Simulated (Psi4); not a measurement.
# CO2 (carbon dioxide): CAM-B3LYP/cc-pVTZ

What is the vertical ionisation energy of CO2 (carbon dioxide) at CAM-B3LYP/cc-pVTZ? The job is set up through a Python script.

The calculation is run with Psi4 1.11.

**What was measured.**

NIST CCCBDB quotes, for the gas: vertical ionisation energy 13.78 eV.

How close the calculation comes is told below.

## 1. Starting point

The species is CO2 (3 atoms), meant as a singlet with charge 0. SMILES: `O=C=O`. Geometry: relaxed at PBE0-D4/def2-TZVP.

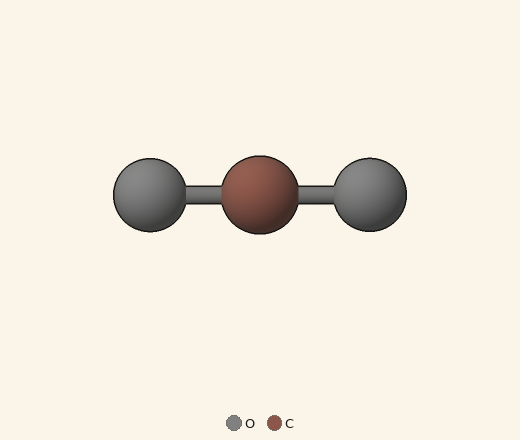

The structure, seen from a chosen angle (oxygen grey, carbon brown).

## 2. Energy and gradient at CAM-B3LYP/cc-pVTZ

Input file co2.py:

```python
import psi4

psi4.set_memory('2200 MB')
psi4.set_num_threads(1)
psi4.set_output_file('run.log', False)

molecule = psi4.geometry("""
O      0.371620    -1.091900     0.088230
C      0.000120     0.000050     0.000070
O     -0.371750     1.091850    -0.088290
symmetry c1
no_reorient
no_com
""")

options = {'basis': 'cc-pVTZ', 'puream': True, 'e_convergence': 1e-09, 'd_convergence': 1e-08, 'scf_type': 'pk', 'dft_radial_points': 99, 'dft_spherical_points': 590}
psi4.set_options(options)

e, wfn = psi4.gradient('cam-b3lyp', return_wfn=True)
psi4.oeprop(wfn, 'DIPOLE', 'QUADRUPOLE', 'WIBERG_LOWDIN_INDICES')
print('gradient / Eh bohr^-1')
print(e.np.round(6))
print(f'energy = {wfn.energy():.10f} Eh')
for k, v in sorted(psi4.core.scalar_variables().items()):
    print(f'{k:45s} {v:18.10f}')
```

The run is started by

```bash
python co2.py
```

run.log, cut to the lines that bear on the results:

```text
[...]
  Running in c1 symmetry.
[...]
  Nuclear repulsion =   58.554711849314685
[...]
  Multiplicity = 1
[...]
  Nalpha       = 11
  Nbeta        = 11
[...]
    Number of basis functions: 90
[...]
   @RKS iter   1:  -188.46893051372186   -4.38605e-01   7.12838e-03 ADIIS/DIIS
[...]
   @RKS iter   9:  -188.59416243150190   -1.86191e-10   6.64129e-09 DIIS
[...]
    Orbital Energies [Eh]
    ---------------------
    Doubly Occupied:
       1A    -19.285447     2A    -19.285392     3A    -10.443291
       4A     -1.252086     5A     -1.210013     6A     -0.641022
       7A     -0.599349     8A     -0.599349     9A     -0.598175
      10A     -0.444038    11A     -0.444038
[...]
  @RKS Final Energy:  -188.59416243150190
   => Energetics <=
    Nuclear Repulsion Energy =             58.5547118493146854
    One-Electron Energy =                -373.2578544528872726
    Two-Electron Energy =                 142.7529848738370504
    DFT Exchange-Correlation Energy =     -16.6440047017663737
    Empirical Dispersion Energy =           0.0000000000000000
    VV10 Nonlocal Energy =                  0.0000000000000000
    Total Energy =                       -188.5941624315018998
[...]
  -Total Gradient:
     Atom            X                  Y                   Z
    ------   -----------------  -----------------  -----------------
       1        0.000787184031    -0.002404212963     0.000178605650
       2        0.000050814100     0.000034257400     0.000028705238
       3       -0.000837988840     0.002369959131    -0.000207305884
[...]
 Multipole Moments:
 ------------------------------------------------------------------------------------
     Multipole            Electronic (a.u.)      Nuclear  (a.u.)        Total (a.u.)
 ------------------------------------------------------------------------------------
 L = 1.  Multiply by 2.5417464519 to convert [e a0] to [Debye]
 Dipole X            :          0.0007982           -0.0006047            0.0001934
 Dipole Y            :          0.0002819           -0.0001890            0.0000929
 Dipole Z            :          0.0002193           -0.0001134            0.0001059
 Magnitude           :                                                    0.0002393
 L = 2.  Multiply by 1.3450342976 to convert [e a0^2] to [Debye ang]
 Quadrupole XX       :        -19.1837968            7.8934673          -11.2903295
 Quadrupole XY       :         24.2118299          -23.1881270            1.0237029
[...]
```

On the terminal:

```text
gradient / Eh bohr^-1
[[ 7.870e-04 -2.404e-03  1.790e-04]
 [ 5.100e-05  3.400e-05  2.900e-05]
 [-8.380e-04  2.370e-03 -2.070e-04]]
energy = -188.5941624315 Eh
CURRENT ENERGY                                   -188.5941624315
CURRENT REFERENCE ENERGY                         -188.5941624315
DD SOLVATION ENERGY                                 0.0000000000
DFT FUNCTIONAL TOTAL ENERGY                      -188.5941624315
DFT TOTAL ENERGY                                 -188.5941624315
DFT VV10 ENERGY                                     0.0000000000
DFT XC ENERGY                                     -16.6440047018
GRID ELECTRONS ALPHA                               10.9999999872
GRID ELECTRONS BETA                                10.9999999872
GRID ELECTRONS TOTAL                               21.9999999744
NUCLEAR REPULSION ENERGY                           58.5547118493
ONE-ELECTRON ENERGY                              -373.2578544529
PCM POLARIZATION ENERGY                             0.0000000000
PE ENERGY                                           0.0000000000
SCF ITERATION ENERGY                             -188.5941624315
SCF ITERATIONS                                      9.0000000000
SCF TOTAL ENERGY                                 -188.5941624315
TWO-ELECTRON ENERGY                               142.7529848738
XC GRID RADIAL POINTS                              99.0000000000
XC GRID SPHERICAL POINTS                          590.0000000000
XC GRID TOTAL POINTS                           167856.0000000000
```

Run time: 42 s. Hardware: 1 thread of Intel Xeon at 2.50GHz (Skylake/Cascade Lake), shared host; peak memory 0.8 GiB.

## 3. The doublet cation: a single-point energy at UCAM-B3LYP/cc-pVTZ

Input file calc.py:

```python
import psi4

psi4.set_memory(2200000000)
psi4.set_num_threads(1)
psi4.set_output_file('co2.out', False)

molecule = psi4.geometry("""
1 2
O      0.371620    -1.091900     0.088230
C      0.000120     0.000050     0.000070
O     -0.371750     1.091850    -0.088290
symmetry c1
""")

psi4.set_options({
    'basis': 'cc-pVTZ',
    'reference': 'uks',
    'puream': True,
    'e_convergence': 1e-09,
    'd_convergence': 1e-08,
    'scf_type': 'pk',
    'dft_radial_points': 99,
    'dft_spherical_points': 590,
    'maxiter': 100,
})

energy_value = psi4.energy('cam-b3lyp')
print(f'total energy {energy_value:.8f} hartree = {energy_value * 27.211386:.5f} eV')
```

The run is started by

```bash
python calc.py
```

co2.out, cut to the lines that bear on the results:

```text
[...]
  Running in c1 symmetry.
[...]
  Nuclear repulsion =   58.554711849314685
[...]
  Multiplicity = 2
[...]
  Nalpha       = 11
  Nbeta        = 10
[...]
    Number of basis functions: 90
[...]
   @UKS iter   1:  -188.03516779027751   -4.84188e-03   3.86155e-03 ADIIS/DIIS
[...]
   @UKS iter  11:  -188.08480129751217   -8.13145e-11   9.70444e-09 DIIS
[...]
   @S^2 Observed:                7.862524972E-01
[...]
    Orbital Energies [Eh]
    ---------------------
    Alpha Occupied:
       1A    -19.717854     2A    -19.717803     3A    -10.812115
       4A     -1.650534     5A     -1.617446     6A     -1.015341
       7A     -0.996768     8A     -0.976735     9A     -0.966098
      10A     -0.875113    11A     -0.827826
    Alpha Virtual:
      12A     -0.281300    13A     -0.263833    14A     -0.214327
      15A      0.020090    16A      0.031755    17A      0.036705
      18A      0.081505    19A      0.277523    20A      0.294773
      21A      0.310528    22A      0.322039    23A      0.324981
      24A      0.327718    25A      0.499231    26A      0.516020
[...]
  @UKS Final Energy:  -188.08480129751217
   => Energetics <=
    Nuclear Repulsion Energy =             58.5547118493146854
    One-Electron Energy =                -364.7964443174389544
    Two-Electron Energy =                 134.5352861093634829
    DFT Exchange-Correlation Energy =     -16.3783549387513929
    Empirical Dispersion Energy =           0.0000000000000000
    VV10 Nonlocal Energy =                  0.0000000000000000
    Total Energy =                       -188.0848012975121719
[...]
 Multipole Moments:
 ------------------------------------------------------------------------------------
     Multipole            Electronic (a.u.)      Nuclear  (a.u.)        Total (a.u.)
 ------------------------------------------------------------------------------------
 L = 1.  Multiply by 2.5417464519 to convert [e a0] to [Debye]
 Dipole X            :          0.0002641           -0.0000006            0.0002635
 Dipole Y            :          0.0000806           -0.0000002            0.0000804
 Dipole Z            :          0.0000000           -0.0000000            0.0000000
 Magnitude           :                                                    0.0002755
[...]
```

On the terminal:

```text
total energy -188.08480130 hartree = -5118.04813 eV
```

Wall time 32 s (1 thread of Intel Xeon at 2.50GHz (Skylake/Cascade Lake), shared host); peak memory 0.8 GiB.

## 4. Outcome

At CAM-B3LYP/cc-pVTZ:

| quantity | value |
| --- | --- |
| singlet CO2: total energy | -188.59416 Eh |
| singlet CO2: dipole moment | 0.00 D |
| singlet CO2: HOMO energy | -12.08 eV |
| singlet CO2: LUMO energy | 2.34 eV |
| singlet CO2: HOMO–LUMO gap | 14.42 eV |
| singlet CO2: largest force on an atom | 0.130 eV/Å |
| doublet cation: total energy | -188.08480 Eh |
| doublet cation: HOMO energy (highest over α and β) | -21.96 eV |
| doublet cation: LUMO energy (lowest over α and β) | -15.64 eV |
| doublet cation: ⟨S²⟩ | 0.786 |
| vertical ionisation energy (to the doublet cation) | 13.860 eV |

What this shows: Removing an electron at fixed nuclei costs 13.86 eV (1337 kJ/mol). −ε(HOMO) before ionisation, 12.08 eV, is 1.78 eV below this ionisation energy. The measured vertical value is 13.78 eV (NIST CCCBDB): this level is 0.08 eV (0.6 %) too high.
